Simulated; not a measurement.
## C2H6Mg: geometry relaxation

System: C2H6Mg.
Method: RKS PBE0-D4/def2-TZVP.

Figures and captions count atoms from 1; the log counts them from 0 in places.

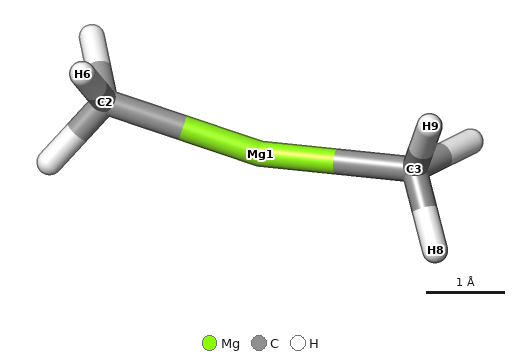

The starting structure (stick view, seen at a tilt; atoms are numbered from 1 in the order of the input). Sticks mark near contacts. Bond lengths as drawn: C–H 1.10 Å and C–Mg 2.11 Å.

Input:
```yaml
crystal:
  periodic: [false, false, false]
  atoms:
    - {symbol: Mg, position_ang: [0.068840, -0.239019, 0.164008]}
    - {symbol: C, position_ang: [0.998785, 0.622158, 1.847516]}
    - {symbol: C, position_ang: [-0.618075, -1.786338, -1.091116]}
    - {symbol: H, position_ang: [2.011744, 0.981077, 1.625000]}
    - {symbol: H, position_ang: [0.447553, 1.483246, 2.246993]}
    - {symbol: H, position_ang: [1.101718, -0.086175, 2.677354]}
    - {symbol: H, position_ang: [-0.177642, -1.740606, -2.095622]}
    - {symbol: H, position_ang: [-1.706594, -1.763519, -1.230718]}
    - {symbol: H, position_ang: [-0.381382, -2.782130, -0.699796]}
basis:
  gaussian: {orbitals: def2-TZVP}
hamiltonian: {xc: pbe0, dispersion: d4}
relax: {f_tol: 0.005, max_steps: 200}
```

Launched with:
```bash
dft run in.yaml --threads 4 --pin off --events-out ev --progress --plain --max-ram 9574MiB
```

Output:
```
Functional definition: PBE0
  name "PBE0"
  cite "Adamo & Barone, J. Chem. Phys. 110, 6158 (1999) doi:10.1063/1.478522"
  cite "Perdew, Burke & Ernzerhof, Phys. Rev. Lett. 77, 3865 (1996) doi:10.1103/PhysRevLett.77.3865"
  parent pbe
  parameter a = 0.25
  parameter kappa = 0.804
  parameter beta = 0.06672455060314922
  exchange = (1 - a)*pbe_x(kappa = kappa, mu = beta*pi^2/3) + a*exact_x
  correlation = pbe_c(beta = beta)
912 factors; their error is unknown
mean field evaluation 1: about -7597.7142 eV, gradient 7.5e1 eV
mean field evaluation 2: about -7589.0689 eV, gradient 8.5e1 eV
mean field evaluation 4: about -7610.9509 eV, gradient 1.1e0 eV
mean field evaluation 8: about -7610.9665 eV, gradient 2.7e-1 eV
mean field evaluation 16: about -7610.9666 eV, gradient 4.1e-5 eV
mean field -7610.96664721 eV, -279.6978653866 hartree, gradient 4.1e-5 eV, S^2 0.000000; 0 other end points of the search recorded, 0 dependent functions left out
the calculation of the forces begins
reference -7610.96668690 eV, -279.6978668449 hartree; 15, 15 occupied and 115, 115 virtual orbitals, 912 factors
relax step   1: F+E_penalty+E_count = -7611.04827782 eV  Δ(F+E_penalty+E_count) = +0.000e0 eV  max|allowed force component| = 4.906e-1 eV/Å  Δτ_max = 0.0000 Å  (24 SCF iters, accepted)
these checks for a lower state are left out or cut short: starts, cluster_reference, orbital_swaps, neighbouring_geometries, increment
912 factors; their error is unknown
mean field -7611.02473986 eV, -279.7000002521 hartree, gradient 6.3e-6 eV, S^2 0.000000; 0 other end points of the search recorded, 0 dependent functions left out
the calculation of the forces begins
reference -7611.02478028 eV, -279.7000017372 hartree; 15, 15 occupied and 115, 115 virtual orbitals, 912 factors
relax step   2: F+E_penalty+E_count = -7611.10615328 eV  Δ(F+E_penalty+E_count) = -5.788e-2 eV  max|allowed force component| = 1.326e-1 eV/Å  Δτ_max = 0.1496 Å  (26 SCF iters, accepted)
these checks for a lower state are left out or cut short: starts, cluster_reference, orbital_swaps, neighbouring_geometries, increment
912 factors; their error is unknown
mean field -7611.04215353 eV, -279.7006401924 hartree, gradient 6.2e-6 eV, S^2 0.000000; 0 other end points of the search recorded, 0 dependent functions left out
the calculation of the forces begins
reference -7611.04219460 eV, -279.7006417018 hartree; 15, 15 occupied and 115, 115 virtual orbitals, 912 factors
relax step   3: F+E_penalty+E_count = -7611.12347732 eV  Δ(F+E_penalty+E_count) = -1.732e-2 eV  max|allowed force component| = 9.680e-2 eV/Å  Δτ_max = 0.1112 Å  (27 SCF iters, accepted)
these checks for a lower state are left out or cut short: starts, cluster_reference, orbital_swaps, neighbouring_geometries, increment
912 factors; their error is unknown
mean field evaluation 32: about -7611.0391 eV, gradient 5.9e-2 eV
mean field -7611.05281485 eV, -279.7010319888 hartree, gradient 6.4e-6 eV, S^2 0.000000; 0 other end points of the search recorded, 0 dependent functions left out
the calculation of the forces begins
reference -7611.05285635 eV, -279.7010335141 hartree; 15, 15 occupied and 115, 115 virtual orbitals, 912 factors
relax step   4: F+E_penalty+E_count = -7611.13405990 eV  Δ(F+E_penalty+E_count) = -1.058e-2 eV  max|allowed force component| = 1.631e-2 eV/Å  Δτ_max = 0.1131 Å  (26 SCF iters, accepted)
these checks for a lower state are left out or cut short: starts, cluster_reference, orbital_swaps, neighbouring_geometries, increment
912 factors; their error is unknown
mean field -7611.05323406 eV, -279.7010473946 hartree, gradient 5.7e-6 eV, S^2 0.000000; 0 other end points of the search recorded, 0 dependent functions left out
the calculation of the forces begins
reference -7611.05327562 eV, -279.7010489218 hartree; 15, 15 occupied and 115, 115 virtual orbitals, 912 factors
relax step   5: F+E_penalty+E_count = -7611.13433775 eV  Δ(F+E_penalty+E_count) = -2.778e-4 eV  max|allowed force component| = 1.696e-2 eV/Å  Δτ_max = 0.0229 Å  (29 SCF iters, accepted)
these checks for a lower state are left out or cut short: starts, cluster_reference, orbital_swaps, neighbouring_geometries, increment
912 factors; their error is unknown
mean field -7611.05403462 eV, -279.7010768144 hartree, gradient 5.8e-6 eV, S^2 0.000000; 0 other end points of the search recorded, 0 dependent functions left out
the calculation of the forces begins
reference -7611.05407615 eV, -279.7010783409 hartree; 15, 15 occupied and 115, 115 virtual orbitals, 912 factors
relax step   6: F+E_penalty+E_count = -7611.13526173 eV  Δ(F+E_penalty+E_count) = -9.240e-4 eV  max|allowed force component| = 2.742e-2 eV/Å  Δτ_max = 0.0410 Å  (27 SCF iters, accepted)
these checks for a lower state are left out or cut short: starts, cluster_reference, orbital_swaps, neighbouring_geometries, increment
912 factors; their error is unknown
mean field -7611.05406980 eV, -279.7010781074 hartree, gradient 2.2e-5 eV, S^2 0.000000; 0 other end points of the search recorded, 0 dependent functions left out
the calculation of the forces begins
reference -7611.05411133 eV, -279.7010796338 hartree; 15, 15 occupied and 115, 115 virtual orbitals, 912 factors
relax step   7: F+E_penalty+E_count = -7611.13529416 eV  Δ(F+E_penalty+E_count) = -3.243e-5 eV  max|allowed force component| = 5.798e-3 eV/Å  Δτ_max = 0.0028 Å  (20 SCF iters, accepted)
these checks for a lower state are left out or cut short: starts, cluster_reference, orbital_swaps, neighbouring_geometries, increment
912 factors; their error is unknown
mean field -7611.05407226 eV, -279.7010781978 hartree, gradient 7.8e-6 eV, S^2 0.000000; 0 other end points of the search recorded, 0 dependent functions left out
the calculation of the forces begins
reference -7611.05411379 eV, -279.7010797241 hartree; 15, 15 occupied and 115, 115 virtual orbitals, 912 factors
relax step   8: F+E_penalty+E_count = -7611.13529574 eV  Δ(F+E_penalty+E_count) = -1.577e-6 eV  max|allowed force component| = 7.838e-5 eV/Å  Δτ_max = 0.0007 Å  (19 SCF iters, accepted)
912 factors; their error is unknown
mean field evaluation 64: about -7611.0411 eV, gradient 2.6e-1 eV
```

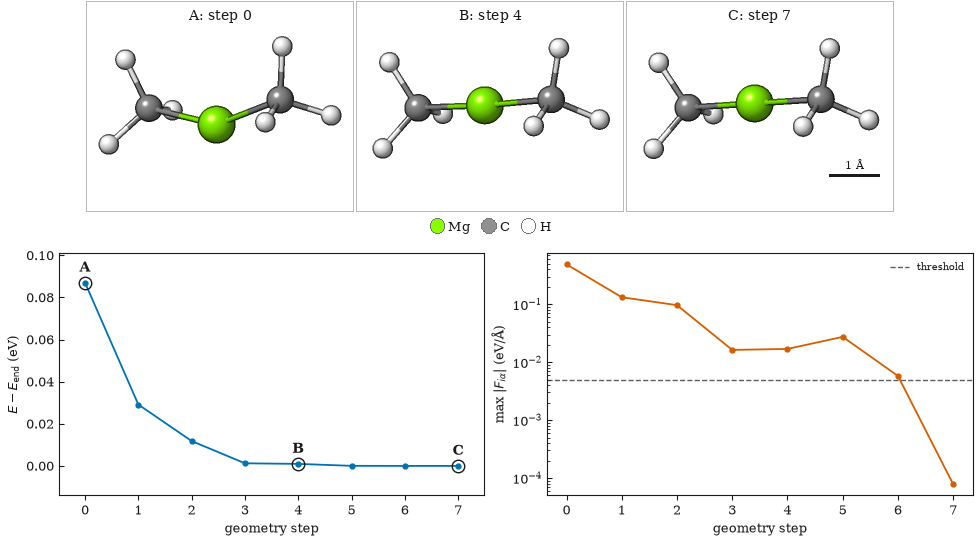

Frames of the relaxation (ball-and-stick view, seen at a tilt) above the curves, on which the letters mark them (the first geometry is step 0 here and step 1 in the log).

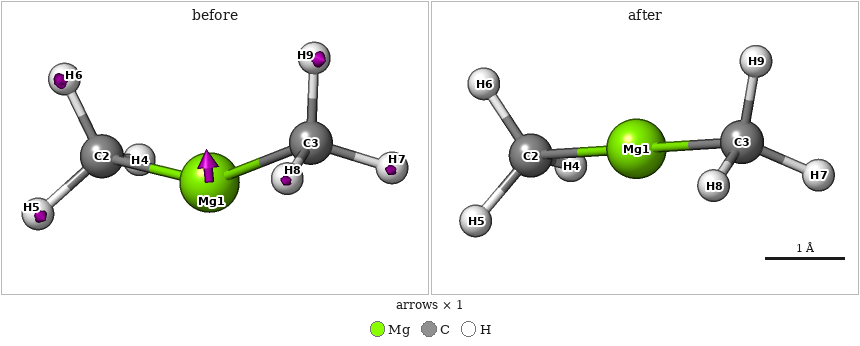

Before (left) and after (right) the relaxation, at one scale (ball-and-stick view, seen at a tilt). The pink arrows give the displacements, at true length. Over 7 geometry steps the energy falls by 0.087 eV. The largest force component goes from 0.49 to under 0.0001 eV/Å. The largest move after the best rigid fit is that of Mg1, 0.43 Å. By element the largest moves are Mg 0.43 Å, H 0.23 Å, C 0.02 Å. Among the contacts that change: Mg1–C2 2.107 → 2.087 Å. Among the angles that change: C2–Mg1–C3 156.9° → 180.0°. (Atoms are counted from 1 in the order of the input.)

```
mean field -7611.05407226 eV, -279.7010781978 hartree, gradient 8.2e-6 eV, S^2 0.000000; 1 other end points of the search recorded, 0 dependent functions left out
the calculation of the forces begins
reference -7611.05411379 eV, -279.7010797241 hartree; 15, 15 occupied and 115, 115 virtual orbitals, 912 factors
Total energy: -7611.13533727 eV, -279.7040646319 hartree
Atom 0 at     0.194062    -0.590114     0.382501 Å, force    -0.000055    -0.000029     0.000030 eV/Å
Atom 1 at     1.012307     0.626705     1.867983 Å, force    -0.000042     0.000027    -0.000019 eV/Å
Atom 2 at    -0.624501    -1.806993    -1.102760 Å, force     0.000078     0.000017     0.000005 eV/Å
Atom 3 at     1.984766     1.035274     1.572967 Å, force    -0.000039    -0.000035    -0.000017 eV/Å
Atom 4 at     0.365991     1.479918     2.100245 Å, force     0.000018    -0.000005     0.000018 eV/Å
Atom 5 at     1.167511     0.080872     2.804796 Å, force     0.000070     0.000017    -0.000014 eV/Å
Atom 6 at    -0.171246    -1.618998    -2.081973 Å, force     0.000031    -0.000045     0.000076 eV/Å
Atom 7 at    -1.702209    -1.647081    -1.215069 Å, force    -0.000053     0.000022    -0.000024 eV/Å
Atom 8 at    -0.481734    -2.870889    -0.885072 Å, force    -0.000008     0.000030    -0.000055 eV/Å
Dipole moment:     0.000085     0.000018    -0.000061 e Å
```

Trajectory as extended XYZ (Å, eV, eV/Å), 8 frames, from step=1 to step=8:
```
9
Properties=species:S:1:pos:R:3:forces:R:3 step=1 energy=-7611.04828
Mg    0.0688   -0.2390    0.1640    0.1661  -0.4906   0.3095
C     0.9988    0.6222    1.8475   -0.0461   0.2978  -0.0973
C    -0.6181   -1.7863   -1.0911   -0.1195   0.2008  -0.2240
H     2.0117    0.9811    1.6250   -0.0575  -0.0054  -0.0321
H     0.4476    1.4832    2.2470    0.0426  -0.0303  -0.0298
H     1.1017   -0.0862    2.6774   -0.0795  -0.1072  -0.1046
H    -0.1776   -1.7406   -2.0956   -0.0356   0.0222   0.0472
H    -1.7066   -1.7635   -1.2307    0.0560   0.0245  -0.0039
H    -0.3814   -2.7821   -0.6998    0.0735   0.0883   0.1350
9
Properties=species:S:1:pos:R:3:forces:R:3 step=2 energy=-7611.10615
Mg    0.1113   -0.3605    0.2402    0.0332  -0.0908   0.0544
C     1.0022    0.6458    1.8509   -0.0461   0.0906  -0.0958
C    -0.6301   -1.7823   -1.1127   -0.0281   0.1326  -0.0487
H     2.0132    1.0030    1.6220   -0.0396  -0.0387  -0.0039
H     0.4437    1.5057    2.2394   -0.0007  -0.0783  -0.0560
H     1.0950   -0.0727    2.6728    0.0279   0.0085   0.0516
H    -0.1880   -1.7275   -2.1147    0.0052   0.0172   0.0791
H    -1.7180   -1.7524   -1.2457    0.0616   0.0156   0.0434
H    -0.3843   -2.7705   -0.7084   -0.0134  -0.0568  -0.0241
9
Properties=species:S:1:pos:R:3:forces:R:3 step=3 energy=-7611.12348
Mg    0.1440   -0.4510    0.2961    0.0067  -0.0196   0.0118
C     1.0056    0.6421    1.8569   -0.0274  -0.0158   0.0193
C    -0.6296   -1.7900   -1.1118    0.0134  -0.0195   0.0214
H     2.0035    1.0171    1.6040   -0.0156  -0.0199   0.0069
H     0.4148    1.5042    2.1885    0.0144  -0.0743  -0.0269
H     1.1225   -0.0238    2.7232    0.0102   0.0968  -0.0332
H    -0.1839   -1.6859   -2.1075    0.0040  -0.0046   0.0516
H    -1.7153   -1.7124   -1.2388    0.0400  -0.0041   0.0286
H    -0.4166   -2.8117   -0.7671   -0.0456   0.0610  -0.0795
9
Properties=species:S:1:pos:R:3:forces:R:3 step=4 energy=-7611.13406
Mg    0.1790   -0.5428    0.3521    0.0055  -0.0097   0.0040
C     1.0109    0.6316    1.8633    0.0101   0.0048   0.0163
C    -0.6261   -1.8005   -1.1057   -0.0065  -0.0159  -0.0089
H     1.9930    1.0311    1.5877   -0.0146  -0.0045  -0.0042
H     0.3811    1.4874    2.1283   -0.0007  -0.0035  -0.0100
H     1.1526    0.0469    2.7794    0.0024   0.0098  -0.0021
H    -0.1773   -1.6427   -2.0924   -0.0025   0.0076   0.0111
H    -1.7074   -1.6697   -1.2221    0.0102   0.0082   0.0025
H    -0.4608   -2.8526   -0.8471   -0.0040   0.0031  -0.0087
9
Properties=species:S:1:pos:R:3:forces:R:3 step=5 energy=-7611.13434
Mg    0.1839   -0.5587    0.3620    0.0054  -0.0056   0.0067
C     1.0136    0.6334    1.8691   -0.0050  -0.0125  -0.0130
C    -0.6279   -1.8062   -1.1090    0.0074   0.0107   0.0152
H     1.9929    1.0366    1.5882   -0.0170  -0.0100  -0.0094
H     0.3793    1.4893    2.1242   -0.0029  -0.0109  -0.0154
H     1.1604    0.0627    2.7931   -0.0025   0.0006  -0.0091
H    -0.1784   -1.6390   -2.0940    0.0007   0.0102   0.0161
H    -1.7084   -1.6665   -1.2249    0.0131   0.0106   0.0083
H    -0.4705   -2.8629   -0.8651    0.0009   0.0069   0.0007
9
Properties=species:S:1:pos:R:3:forces:R:3 step=6 energy=-7611.13526
Mg    0.1963   -0.5919    0.3827   -0.0025   0.0023  -0.0008
C     1.0124    0.6266    1.8677   -0.0026   0.0015   0.0257
C    -0.6244   -1.8068   -1.1028   -0.0011  -0.0261  -0.0031
H     1.9850    1.0359    1.5739   -0.0010  -0.0011  -0.0001
H     0.3651    1.4801    2.0989    0.0093  -0.0144  -0.0033
H     1.1672    0.0814    2.8059   -0.0041   0.0132  -0.0214
H    -0.1722   -1.6185   -2.0827   -0.0022  -0.0018   0.0073
H    -1.7024   -1.6463   -1.2141    0.0081  -0.0011   0.0021
H    -0.4821   -2.8718   -0.8859   -0.0038   0.0274  -0.0064
9
Properties=species:S:1:pos:R:3:forces:R:3 step=7 energy=-7611.13529
Mg    0.1942   -0.5901    0.3824    0.0008   0.0005  -0.0009
C     1.0124    0.6267    1.8678    0.0009  -0.0009   0.0054
C    -0.6244   -1.8068   -1.1028   -0.0004  -0.0058   0.0000
H     1.9850    1.0355    1.5736   -0.0004  -0.0006  -0.0012
H     0.3660    1.4799    2.1000    0.0000  -0.0004   0.0000
H     1.1672    0.0808    2.8048   -0.0009   0.0020  -0.0033
H    -0.1717   -1.6192   -2.0823    0.0006   0.0007   0.0006
H    -1.7022   -1.6472   -1.2148   -0.0002   0.0002   0.0002
H    -0.4815   -2.8708   -0.8850   -0.0005   0.0042  -0.0007
9
Properties=species:S:1:pos:R:3:forces:R:3 step=8 energy=-7611.13530
Mg    0.1941   -0.5901    0.3825   -0.0001   0.0000   0.0000
C     1.0123    0.6267    1.8680    0.0000   0.0000   0.0000
C    -0.6245   -1.8070   -1.1028    0.0001   0.0000   0.0000
H     1.9848    1.0353    1.5730    0.0000   0.0000   0.0000
H     0.3660    1.4799    2.1002    0.0000   0.0000   0.0000
H     1.1675    0.0809    2.8048    0.0001   0.0000   0.0000
H    -0.1712   -1.6190   -2.0820    0.0000   0.0000   0.0001
H    -1.7022   -1.6471   -1.2151   -0.0001   0.0000   0.0000
H    -0.4817   -2.8709   -0.8851    0.0000   0.0000  -0.0001
```

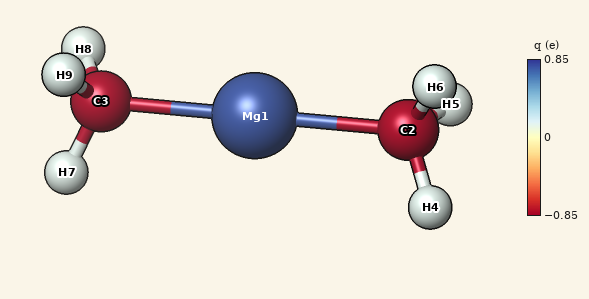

Mulliken charges, as the colour of each atom (ball-and-stick view, seen at a tilt; atoms are numbered from 1 in the order of the input; Mulliken charges depend strongly on the basis). By element: Mg +0.76, C −0.81 and H +0.14 e.

Key numbers:

| quantity | value |
| --- | --- |
| outcome | converged |
| total energy | −7611.1353 eV |
| mean-field energy | −7611.0541 eV |
| dispersion energy | −0.0812 eV |
| SCF solution under orbital rotations | stable |
| largest force (length of the vector) at the end | under 0.001 eV/Å |
| dipole moment | 0.00 D |
| hardware | 4 threads of Intel Xeon @ 2.90GHz, 31 GiB of memory available, shared host |
| wall time | 7.5 s (CPU time 26 s) |
| peak memory | 0.48 GiB |
